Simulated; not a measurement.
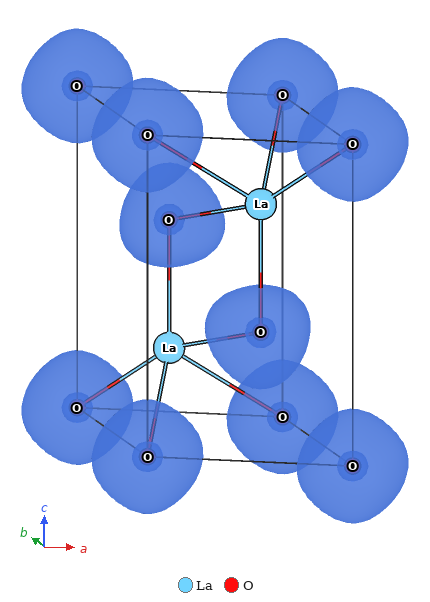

The picture shows: La2O3. Isosurface of the electron localisation function at 0.6 (blue), seen slightly off an axis. Only the valence region is drawn (cores and ρ < 0.01 e/Å³ removed). Sticks mark near contacts.

Space group P-3m1; a structure from a database of computed crystals, not necessarily the ambient phase; started from the database structure prototype, which need not be the ambient phase; changed on purpose from its base cell (epitaxial xy strain -1.0%).

All numbers below come from DFT, r2SCAN with spin-orbit coupling, plane waves, PAW.

Core electrons are frozen (PAW), and the valence fields are smoothed inside the atomic spheres.

```cif
data_structure
_symmetry_space_group_name_H-M 'P 1'
_symmetry_Int_Tables_number 1
_cell_length_a 3.8958
_cell_length_b 3.8958
_cell_length_c 6.2047
_cell_angle_alpha 90.000
_cell_angle_beta 90.000
_cell_angle_gamma 120.000
_cell_volume 81.55
loop_
_atom_site_label
_atom_site_type_symbol
_atom_site_fract_x
_atom_site_fract_y
_atom_site_fract_z
_atom_site_occupancy
La1 La 0.66667 0.33333 0.75364 1
La2 La 0.33333 0.66667 0.24636 1
O1 O 0.66667 0.33333 0.35544 1
O2 O 0.33333 0.66667 0.64456 1
O3 O 0.00000 0.00000 0.00000 1
```

### Where are the electrons localised?

The surface consists of three regions wrapped around O (the valence shell of each), counted in one cell of 5 atoms. Any copies at cell faces, edges or corners count once.

Values along the shortest contacts:
La–O (2.35 Å): the ELF is about 0.25 at the midpoint (a largely ionic contact). La–O (2.47 Å): the ELF is about 0.20 at the midpoint: an ionic contact with no shared pair.

### Does the calculation make it a metal, or give it a gap?

It is gapped, with a Kohn–Sham gap of 4.3 eV on the k-point mesh (the band edges may lie off the mesh, which would make the gap smaller).

Cost: the run behind this (5 atoms in its input) needed 18 s of wall time on one NVIDIA H100 GPU, with 2 threads of AMD EPYC 7R13 (Zen 3). The host was shared, so the time is rough. The program was a development build.
